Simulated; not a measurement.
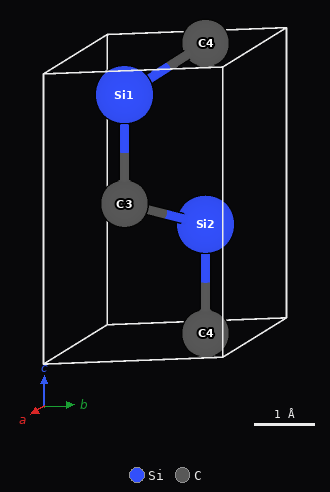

Figure 1. The structure (ball-and-stick view of the cell of the calculation, seen slightly off an axis; atoms are numbered from 1 in the order of the input).

## Single-point calculation, with input and output: SiC

SiC (4 atoms in the cell), computed with DFT PBEsol, scalar-relativistic, plane waves, PAW, no spin polarisation.

The structure was made by swapping elements on the sites of another compound; it need not be a known phase. It belongs to a series of runs on one base structure; here: band edges sought over the zone. Figures and captions count atoms from 1; the log counts them from 0 in places.

## Input
```yaml
crystal:
  lattice:
    - [3.0758736179, 0.0, 0.0]
    - [-1.5379368089, 2.6637846919, 0.0]
    - [0.0, 0.0, 5.0478194104]
  atoms:
    - { symbol: Si, position: [0.6666666667, 0.3333333333, 0.8754154897] }
    - { symbol: Si, position: [0.3333333333, 0.6666666667, 0.3754154897] }
    - { symbol: C, position: [0.6666666667, 0.3333333333, 0.4995835103] }
    - { symbol: C, position: [0.3333333333, 0.6666666667, -0.0004164897] }
basis:
  ecutwfc: 420
kpoints:
  mp_grid: { grid: [12, 12, 6] }
  band_path: { path: [VBM, CBM], npoints: 2 }
hamiltonian:
  xc: pbesol
scf:
  occupations: { method: gaussian, width: 0.02 }
output:
  forces: true
  stress: true
  eigenvalues: true
checkpoint:
  read: start.run
  write: ck
  compress: false
  write_wavefunctions: false
  write_every: 100000
```

Run on 1 thread of Oxide Virtual Turin-like (Zen 5), 32 GiB of memory available, shared host.

Launched with:
```bash
dft run input.yaml --threads 1 --pin off --max-ram 2560MiB --backend cpu --events-out ev --progress --plain --runs-dir out
```

## Log
```
Engine: dft, x86_64-unknown-linux-gnu
Pseudopotentials: kind: paw
Pseudopotential: Si, paw, valence charge 4, recommended cutoff 420 eV (normal), Si.paw
Pseudopotential: C, paw, valence charge 4, recommended cutoff 420 eV (normal), C.paw
Functional definition: PBEsol
  exchange = pbesol_x
  correlation = pbesol_c
Crystal: 4 atoms, lattice volume = 41.359 Å³
Basis set: ecut = 420 eV, 785 PW (Γ), exchange–correlation on 48×48×72 points (8 copies of the dense FFT grid, shifted against one another)
Bands: 12, of which v1, the nominal top of the filled ones, is band 8 counted from 1 (7 counted from 0)
Symmetry: 12 space group operations
Space group: P63mc (ITA 186), of the structure as read, at distance tolerance 3.5e-5 Å
k-points: 76 of 864 (time reversal used)
Non-local potential: Si, projectors of the file, l = 0: 2, l = 1: 2, l = 2: 2
Non-local potential: C, projectors of the file, l = 0: 2, l = 1: 2, l = 2: 1
PAW form: soft (Blöchl's): semilocal exchange-correlation on the pseudo side does not see the compensation charge
PAW frozen core: Si, regenerated for the run's functional, and the local potential with it (the file was generated under x = pbe(κ = 0.804, μ = 0.2195149727645171), c = pbe(β = 0.06672455060314922))
PAW frozen core: C, regenerated for the run's functional, and the local potential with it (the file was generated under x = pbe(κ = 0.804, μ = 0.2195149727645171), c = pbe(β = 0.06672455060314922))
PAW one-centre angular grid: Si, 110 points (default); XC on 64 Gauss nodes
PAW one-centre angular grid: C, 110 points (default); XC on 64 Gauss nodes
Initial density: read from a saved state, or passed on in memory by an earlier SCF of this step, an earlier step, the calling program or the single point that the run made first
Initial wavefunctions: pseudopotential atomic-orbital guess
Functional: x = pbesol(κ = 0.804, μ = 0.12345679012345678), c = pbesol(β = 0.046)
iter 1 solved again at ethr=4.45e-8 eV; its pass at ethr=3.10e-3 eV (dr2=7.13e-6 eV) is discarded
SCF iter   1: F=—  HF=-1737.404549 eV  |F-HF|=—  |Δ(HF+E_count)|=         —  Δρ=1.11e-6  dr2=8.29e-11  ethr=4.45e-8  ⟨swp⟩=3.2  Hψ=8878  notcnv=0
eigensolver tolerance schedule: the retry pair's looser diagonalisation over-reported the residual by 86000.77 of it (diagonalisation noise at an unbounded share of the residual, at the tolerance the schedule requests for it); recorded, not acted on — ethr = c·dr2/N_el stays at c = 1.0e-1
preconditioner: auto → none  [insulator: Δε(μ)=2.125 eV  Ē_g=11.845 eV  σ=0.020 eV  W_gap=1.00  n_scr=2 (ndim 8)  ℏωp=23.1 eV  f_vac=0.000  D(μ)=0.00/eV (n_scr^D=0)  ε∞_Penn≈4.8]
SCF iter   2: F=-1737.404549 eV  HF=-1737.404549 eV  |F-HF|=2.55e-11  |Δ(HF+E_count)|=  2.11e-10  Δρ=5.68e-7  dr2=4.24e-11  ethr=1.00e-12  ⟨swp⟩=5.7  Hψ=4069  notcnv=0
SCF 1 converged in 2 iterations: F = -1737.404549 eV  dr2 = 4.24e-11
  greatest PAW one-centre occupation: 0.643 electrons in one spin orbital (limit 2), on the C atom at site 3 (counted from 0), in its partial waves of l = 0
NSCF: frozen V_eff on 28 k-points
NSCF: frozen V_eff on 28 k-points
NSCF: frozen V_eff on 28 k-points
NSCF: frozen V_eff on 28 k-points
NSCF: frozen V_eff on 11 k-points
NSCF: frozen V_eff on 6 k-points
NSCF: frozen V_eff on 6 k-points
NSCF: frozen V_eff on 6 k-points
NSCF: frozen V_eff on 3 k-points
NSCF: frozen V_eff on 3 k-points
SCF converged after 2 iterations
Free energy (F): -1737.404549 eV
Harris-Foulkes:  -1737.404549 eV  (|F-HF|=2.55e-11)
Internal energy: -1737.404549 eV  (E = F + TS)
E sigma→0 (E₀):  -1737.404549 eV
Fermi energy:    10.634234 eV
--- Per-component energies (eV) ---
  E_band       = 56.302410
  E_kinetic    = 270.705810
  E_local      = -209.277114  (includes V_loc(G=0)·N_el)
  E_nonlocal   = 103.936322
  E_hartree    = 63.969873
  E_xc         = -209.320559
  E_vxc        = -218.401913  (∫ρ·V_xc dr)
  E_paw        = -1188.667907  (= ΣΔE_a)
  E_vpaw       = -18.600418  (= ΣTr[D̂ρ^β])
  E_aug_tail   = 0.000028  (compensation charges beyond the density's cutoff)
  E_ewald      = -568.856324
  E_core_change = 0.105322  (= ΣΔE_core)
  E_smearing   = -0.000000  (= −TS)
  E_closure    = -0.000000  (closes the sum)
  Σ components = -1737.404549   (vs F -1737.404549, Δ=0.00e0)
--- Forces (eV/Å), atoms counted from 1 ---
  atom   1  Si    -0.00000000     0.00000000    -0.00165547
  atom   2  Si     0.00000000    -0.00000000    -0.00165547
  atom   3  C     -0.00000000     0.00000000     0.00165490
  atom   4  C      0.00000000    -0.00000000     0.00165490
  max |Σ_I F_I| component: 1.15e-6 eV/Å
--- Stress (GPa, compression-positive) ---
        0.016418      -0.000000      -0.000000
        0.000000       0.016418      -0.000000
        0.000000       0.000000      -0.013472
  P = ⅓ Tr σ = 0.0065 GPa (0.065 kbar)
--- Band table (eV; the first three rows and the last of 76) ---
  k-point 0: bands = ["-6.0154", "-2.4126", "0.8129", "8.2497", "8.2497", "9.4605", "9.5719", "9.5719", "14.3067", "15.7087", "16.1686", "16.1686"]
  k-point 1: bands = ["-5.8791", "-2.9686", "1.5899", "8.3259", "8.3259", "8.7191", "9.4685", "9.4685", "14.4320", "16.2129", "16.2129", "16.2473"]
  k-point 2: bands = ["-5.4742", "-3.9386", "3.2084", "7.0514", "8.5414", "8.5414", "9.1986", "9.1986", "14.8019", "16.1434", "16.4141", "16.4141"]
  k-point 75: bands = ["-1.1714", "-1.1714", "1.7879", "1.7879", "3.8666", "3.8666", "7.8288", "7.8288", "14.5632", "14.5632", "15.4705", "15.4705"]
```

## Key numbers

```csv
quantity,value
outcome,converged
space group (tolerance 0.01 Å),P6₃mc (186)
electrons treated,16
free energy,−1737.4045 eV
Fermi energy,10.634 eV
gap on the k-point mesh,2.12 eV
gap on the band path,2.12 eV
pressure,0.01 GPa
largest force (length of the vector),0.002 eV/Å
wall time,5.8 s
peak memory,0.36 GiB
```
